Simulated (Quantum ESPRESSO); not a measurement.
# ZnS (F-43m): potentials for phonons

Wanted: the same phonon run on ZnS (F-43m) at several levels.

Method: DFT LDA, scalar-relativistic, plane waves, JTH PAW pseudopotentials, in Quantum ESPRESSO 7.5.

The database entry behind the starting cell differs from later determinations by our own check (about 0.1 % short), so it need not match the best structure at ambient conditions.

### 1. Starting point

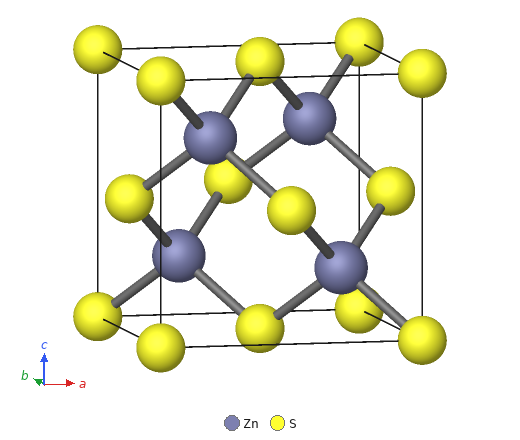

Start, viewed slightly off an axis; zinc blue, sulfur yellow. This picture shows the conventional cell, with its axes. Bonds to atoms that aren't drawn are left out. Some periodic images of atoms are drawn too.

### 2. A probe with smearing

Before anything dear is run, a loose run with smearing shows whether this is a metal and how far the cell is from rest.

The input, probe.in:

```
&CONTROL
  calculation = 'scf'
  prefix      = 'x'
  outdir      = './tmp'
  pseudo_dir  = './pseudo'
  tprnfor     = .true.
  tstress     = .true.
  verbosity   = 'high'
/
&SYSTEM
  ibrav       = 0
  nat         = 2
  ntyp        = 2
  ecutwfc     = 50.0
  ecutrho     = 250.0
  occupations = 'smearing'
  smearing    = 'gaussian'
  degauss     = 0.01
/
&ELECTRONS
  conv_thr         = 1.0d-07
  mixing_beta      = 0.7
  electron_maxstep = 100
/
ATOMIC_SPECIES
 Zn     65.3800  Zn.upf
 S      32.0600  S.upf
CELL_PARAMETERS angstrom
     0.000000000    2.702000000    2.702000000
     2.702000000    0.000000000    2.702000000
     2.702000000    2.702000000    0.000000000
ATOMIC_POSITIONS crystal
 Zn     0.250000000   0.250000000   0.250000000
 S      0.000000000   0.000000000   0.000000000
K_POINTS automatic
 6 6 6 0 0 0
```

The run is started by

```sh
OMP_NUM_THREADS=1 mpirun -n 4 pw.x -nk 4 -in probe.in > probe.out
```

The program printed:

```text
[banners, grids, parts of the stress and lines that vanish by symmetry left out]
Program PWSCF v.7.5
     file Zn.upf: wavefunction(s)  0S 0P 0P 3D 0D renormalized
     file S.upf: wavefunction(s)  3S 0S 3P 0P renormalized
[...]
kinetic-energy cutoff     =      50.0000  Ry
     charge density cutoff     =     250.0000  Ry
     scf convergence threshold =      1.0E-07
[...]
Exchange-correlation= SLA PW NOGX NOGC
                           (   1   4   0   0   0   0   0)
[...]
24 Sym. Ops. (no inversion) found
[...]
(     0          1          0      )
                  (     0          0          1      )
[...]
( -0.0000000  1.0000000  0.0000000 )
                  ( -0.0000000  0.0000000  1.0000000 )
[...]
(     1          0         -1      )
                  (     0          0         -1      )
[...]
(  0.0000000  1.0000000 -0.0000000 )
[...]
(     1         -1          0      )
                  (     0         -1          0      )
[...]
(  0.0000000 -0.0000000  1.0000000 )
                  (  0.0000000 -1.0000000  0.0000000 )
[...]
number of k points=    16  Gaussian smearing, width (Ry)=  0.0100
[...]
End of self-consistent calculation
[...]
the Fermi energy is     7.2219 ev
!    total energy              =    -302.44026147 Ry
[...]
convergence has been achieved in   8 iterations
[...]
atom    1 type  1   force =    -0.00000000    0.00000000    0.00000000
     atom    2 type  2   force =    -0.00000000    0.00000000    0.00000000
[...]
Total force =     0.000000     Total SCF correction =     0.000000
[...]
total   stress  (Ry/bohr**3)                   (kbar)     P=      -50.27
[...]
XML data file, charge density, pseudopotentials, collected wavefunctions

   JOB DONE.
```

It took 3.4 s on 4 MPI ranks of Arm Neoverse V2, shared host.

This step gave:

| Property | Result |
| --- | --- |
| volume per atom | 19.73 Å³ |
| pressure | -5.027 GPa |
| gap on the k-mesh | 1.845 eV |

A gap of 1.8 eV opens on this mesh, so the crystal is taken as an insulator; the start stands at -5.0 GPa.

### 3. Relaxing the cell and atoms

The harmonic expansion starts where the forces on the atoms vanish, and stress shifts the frequencies, so cell and atoms are relaxed with tight thresholds.

The input, relax.in:

```
&CONTROL
  calculation   = 'vc-relax'
  prefix        = 'x'
  outdir        = './tmp'
  pseudo_dir    = './pseudo'
  tprnfor       = .true.
  tstress       = .true.
  forc_conv_thr = 2.0d-05
  etot_conv_thr = 1.0d-07
  nstep         = 40
/
&SYSTEM
  ibrav       = 0
  nat         = 2
  ntyp        = 2
  ecutwfc     = 50.0
  ecutrho     = 250.0
  occupations = 'fixed'
  nbnd        = 11
/
&ELECTRONS
  conv_thr         = 1.0d-11
  mixing_beta      = 0.7
  electron_maxstep = 100
/
&IONS
/
&CELL
  press_conv_thr = 0.2
/
ATOMIC_SPECIES
 Zn     65.3800  Zn.upf
 S      32.0600  S.upf
CELL_PARAMETERS angstrom
     0.000000000    2.702000000    2.702000000
     2.702000000    0.000000000    2.702000000
     2.702000000    2.702000000    0.000000000
ATOMIC_POSITIONS crystal
 Zn     0.250000000   0.250000000   0.250000000
 S      0.000000000   0.000000000   0.000000000
K_POINTS automatic
 8 8 8 0 0 0
```

The run is started by

```sh
OMP_NUM_THREADS=1 mpirun -n 4 pw.x -nk 4 -in relax.in > relax.out
```

The program printed:

```text
[banners, grids, parts of the stress and lines that vanish by symmetry left out]
[banner, memory and clock lines left out]
Program PWSCF v.7.5

[...]
kinetic-energy cutoff     =      50.0000  Ry
     charge density cutoff     =     250.0000  Ry
     scf convergence threshold =      1.0E-11
[...]
energy convergence thresh.=      1.0E-07
     force convergence thresh. =      2.0E-05
     press convergence thresh. =      2.0E-01
     Exchange-correlation= SLA PW NOGX NOGC
                           (   1   4   0   0   0   0   0)
[...]
24 Sym. Ops. (no inversion) found
[...]
number of k points=    29
[...]
End of self-consistent calculation
[...]
highest occupied, lowest unoccupied level (ev):     6.1954    8.0424
!    total energy              =    -302.44051732 Ry
[...]
convergence has been achieved in  11 iterations
[...]
atom    1 type  1   force =     0.00000000    0.00000000   -0.00000000
     atom    2 type  2   force =    -0.00000000   -0.00000000    0.00000000
     Total force =     0.000000     Total SCF correction =     0.000000
[...]
total   stress  (Ry/bohr**3)                   (kbar)     P=      -46.67
[...]
number of bfgs steps    =   0
[...]
CELL_PARAMETERS (angstrom)
[...]
ATOMIC_POSITIONS (crystal)
Zn               0.2500000000        0.2500000000        0.2500000000
S               -0.0000000000        0.0000000000       -0.0000000000
[...]
New effective cutoffs (rho, wfc):  253.86   50.80
[...]
End of self-consistent calculation
[...]
highest occupied, lowest unoccupied level (ev):     6.5271    8.4791
!    total energy              =    -302.44216730 Ry
[...]
convergence has been achieved in  25 iterations
[...]
atom    1 type  1   force =    -0.00000000   -0.00000000    0.00000000
     atom    2 type  2   force =    -0.00000000    0.00000000   -0.00000000
     Total force =     0.000000     Total SCF correction =     0.000000
[...]
total   stress  (Ry/bohr**3)                   (kbar)     P=      -30.18
[...]
number of bfgs steps    =   1
[...]
CELL_PARAMETERS (angstrom)
[...]
ATOMIC_POSITIONS (crystal)
Zn               0.2500000000        0.2500000000        0.2500000000
S                0.0000000000       -0.0000000000        0.0000000000
[...]
New effective cutoffs (rho, wfc):  260.06   52.04
[...]
End of self-consistent calculation
[...]
highest occupied, lowest unoccupied level (ev):     7.0473    9.1609
!    total energy              =    -302.44318920 Ry
[...]
convergence has been achieved in  26 iterations
[...]
atom    1 type  1   force =     0.00000000   -0.00000000    0.00000000
     atom    2 type  2   force =     0.00000000    0.00000000    0.00000000
     Total force =     0.000000     Total SCF correction =     0.000000
[...]
total   stress  (Ry/bohr**3)                   (kbar)     P=       -1.42
[...]
number of bfgs steps    =   2
[...]
CELL_PARAMETERS (angstrom)
[...]
ATOMIC_POSITIONS (crystal)
[...]
New effective cutoffs (rho, wfc):  260.36   52.10
[...]
End of self-consistent calculation
[...]
highest occupied, lowest unoccupied level (ev):     7.0730    9.1944
!    total energy              =    -302.44319115 Ry
[...]
convergence has been achieved in  26 iterations
[...]
atom    1 type  1   force =    -0.00000000   -0.00000000    0.00000000
     atom    2 type  2   force =     0.00000000    0.00000000   -0.00000000
     Total force =     0.000000     Total SCF correction =     0.000000
[...]
total   stress  (Ry/bohr**3)                   (kbar)     P=        0.08
[...]
number of bfgs steps    =   3
[...]
CELL_PARAMETERS (angstrom)
[...]
ATOMIC_POSITIONS (crystal)
[...]
New effective cutoffs (rho, wfc):  260.35   52.09
[...]
End of self-consistent calculation
[...]
highest occupied, lowest unoccupied level (ev):     7.0715    9.1925
!    total energy              =    -302.44319116 Ry
[...]
convergence has been achieved in  20 iterations
[...]
atom    1 type  1   force =     0.00000000   -0.00000000    0.00000000
     atom    2 type  2   force =    -0.00000000    0.00000000   -0.00000000
     Total force =     0.000000     Total SCF correction =     0.000000
[...]
total   stress  (Ry/bohr**3)                   (kbar)     P=        0.01
[...]
bfgs converged in   5 scf cycles and   4 bfgs steps
[...]
End of BFGS Geometry Optimization
     Final enthalpy           =    -302.4431911639 Ry
     File ./tmp/x.bfgs deleted, as requested
[...]
CELL_PARAMETERS (angstrom)
[...]
ATOMIC_POSITIONS (crystal)
Zn               0.2500000000        0.2500000000        0.2500000000
S                0.0000000000       -0.0000000000        0.0000000000
[...]
Final scf calculation at the relaxed structure.
[...]
kinetic-energy cutoff     =      50.0000  Ry
     charge density cutoff     =     250.0000  Ry
     scf convergence threshold =      1.0E-13
[...]
press convergence thresh. =      2.0E-01
     Exchange-correlation= SLA PW NOGX NOGC
                           (   1   4   0   0   0   0   0)
[...]
24 Sym. Ops. (no inversion) found
[...]
number of k points=    29
[...]
c_bands:  1 eigenvalues not converged
     c_bands:  2 eigenvalues not converged
     c_bands:  5 eigenvalues not converged
     c_bands:  5 eigenvalues not converged
     c_bands:  3 eigenvalues not converged
[...]
End of self-consistent calculation
[...]
highest occupied, lowest unoccupied level (ev):     7.0715    9.1926
!    total energy              =    -302.44317425 Ry
[...]
convergence has been achieved in  13 iterations
[...]
atom    1 type  1   force =    -0.00000000    0.00000000    0.00000000
     atom    2 type  2   force =     0.00000000    0.00000000    0.00000000
     Total force =     0.000000     Total SCF correction =     0.000000
[...]
total   stress  (Ry/bohr**3)                   (kbar)     P=        0.01
[...]
XML data file, charge density, pseudopotentials, collected wavefunctions
```

It took 45 s on 4 MPI ranks.

The steps of the relaxation:

| step | energy less that of the first step (eV) | largest force (eV/Å) | pressure (GPa) | volume (Å³) |
| --- | --- | --- | --- | --- |
| 1 | 0.0000 | 0.0000 | -4.67 | 39.45 |
| 2 | -0.0224 | 0.0000 | -3.02 | 38.52 |
| 3 | -0.0364 | 0.0000 | -0.14 | 37.15 |
| 4 | -0.0364 | 0.0000 | 0.01 | 37.09 |
| 5 | -0.0364 | 0.0000 | 0.00 | 37.09 |
| 6 | -0.0361 | 0.0000 | 0.00 | 37.09 |

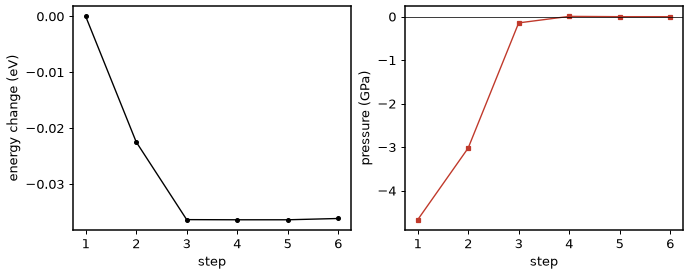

Energy and pressure along the relaxation.

| conventional cell, symmetrised | before | after | change |
| --- | --- | --- | --- |
| a (Å) | 5.404 | 5.294 | -2.0 % |
| b (Å) | 5.404 | 5.294 | -2.0 % |
| c (Å) | 5.404 | 5.294 | -2.0 % |
| volume (Å³/atom) | 19.73 | 18.55 | -6.0 % |

Final coordinates:

```xyz
2
Lattice="0.0000 2.6470 2.6470 2.6470 0.0000 2.6470 2.6470 2.6470 0.0000" Properties=species:S:1:pos:R:3 pbc="T T T"
Zn    1.3235    1.3235    1.3235
S     0.0000    0.0000    0.0000
```

The last row of the table of steps is pw.x's closing run on a basis chosen anew for the final cell, so its energy can jump.

Numbers from this step:

* volume per atom: 18.55 Å³
* pressure: 0.001 GPa
* gap on the k-mesh: 2.121 eV

The volume changes by -6.0 % from the cell with which this run began.

### 4. Self-consistent run for the response

The response is built on this ground state, so it is converged far tighter than an energy would need. With a gap, occupations are fixed, which also allows the response to an electric field.

The input, scf.in:

```
&CONTROL
  calculation = 'scf'
  prefix      = 'x'
  outdir      = './tmp'
  pseudo_dir  = './pseudo'
  tprnfor     = .true.
  tstress     = .true.
/
&SYSTEM
  ibrav       = 0
  nat         = 2
  ntyp        = 2
  ecutwfc     = 50.0
  ecutrho     = 250.0
  occupations = 'fixed'
  nbnd        = 11
/
&ELECTRONS
  conv_thr         = 1.0d-12
  mixing_beta      = 0.7
  electron_maxstep = 100
/
ATOMIC_SPECIES
 Zn     65.3800  Zn.upf
 S      32.0600  S.upf
CELL_PARAMETERS angstrom
     0.000000000    2.646962819    2.646962819
     2.646962819    0.000000000    2.646962819
     2.646962819    2.646962819    0.000000000
ATOMIC_POSITIONS crystal
 Zn     0.250000000   0.250000000   0.250000000
 S      0.000000000   0.000000000   0.000000000
K_POINTS automatic
 8 8 8 0 0 0
```

The run is started by

```sh
OMP_NUM_THREADS=1 mpirun -n 4 pw.x -nk 4 -in scf.in > scf.out
```

The program printed:

```text
[banners, grids, parts of the stress and lines that vanish by symmetry left out]
[banner, memory and clock lines left out]
Program PWSCF v.7.5

[...]
kinetic-energy cutoff     =      50.0000  Ry
     charge density cutoff     =     250.0000  Ry
     scf convergence threshold =      1.0E-12
[...]
Exchange-correlation= SLA PW NOGX NOGC
                           (   1   4   0   0   0   0   0)
[...]
24 Sym. Ops. (no inversion) found
[...]
number of k points=    29
[...]
End of self-consistent calculation
[...]
highest occupied, lowest unoccupied level (ev):     7.0715    9.1926
!    total energy              =    -302.44317425 Ry
[...]
convergence has been achieved in  11 iterations
[...]
atom    1 type  1   force =     0.00000000    0.00000000   -0.00000000
     atom    2 type  2   force =    -0.00000000   -0.00000000    0.00000000
     Total force =     0.000000     Total SCF correction =     0.000000
[...]
total   stress  (Ry/bohr**3)                   (kbar)     P=        0.01
[...]
XML data file, charge density, pseudopotentials, collected wavefunctions
```

Run time: 4.2 s. Hardware: 4 MPI ranks.

The cell stands at 0.001 GPa, close enough for phonons.

[end of part 1 of 3]

[Host names and launcher messages were left out of these logs when they were recorded.]

[Logs are printed without paths, hosts, clocks, repeated set-up lines and the standing remarks that a program may print on its own settings, such as how far it seeks lower states.]

[Hosts, paths, dates, database ids (printed as entryN), source tags and the programs' standing remarks are cut or masked in the printed files.]
